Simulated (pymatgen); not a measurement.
# Replacing Mn by Co in MnNb₄Se₈: what the powder lines tell

MnNb₄Se₈ (space group P6₃/mmc, No. 194), a = 7.021 Å and c = 13.092 Å (computed by DFT). Kinematic patterns for neutrons of 1.5402 Å, with 50 % of the Mn atoms replaced at random by Co. Each pattern is scaled to its strongest line.

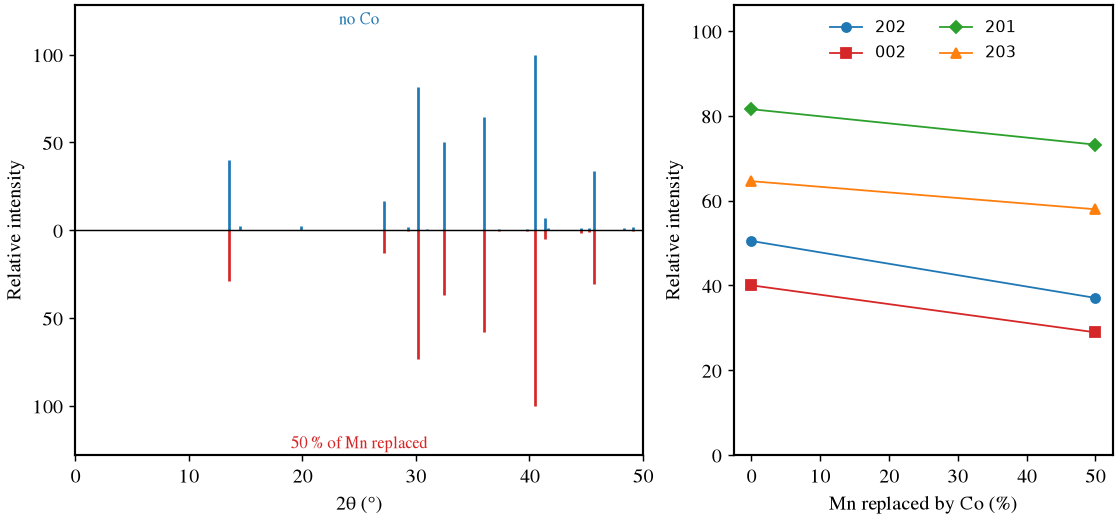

(202) at 32.44° changes most, from 50 % of the strongest line to 37 %. For neutrons Mn has a scattering length of −3.7 fm and Co one of 2.5 fm, so the site's average goes to −0.6 fm. The cell was kept fixed, so the lines stay where they are; in a real solid solution the lattice constants would change too and shift them. The structure is taken as given: this run doesn't tell whether it is the form that the compound takes at room conditions.

Run times and hardware (pymatgen, neutron powder pattern, MnNb4Se8): 2 runs, 1.3 to 1.4 s each, on 1 thread of Arm Neoverse V2, shared host.
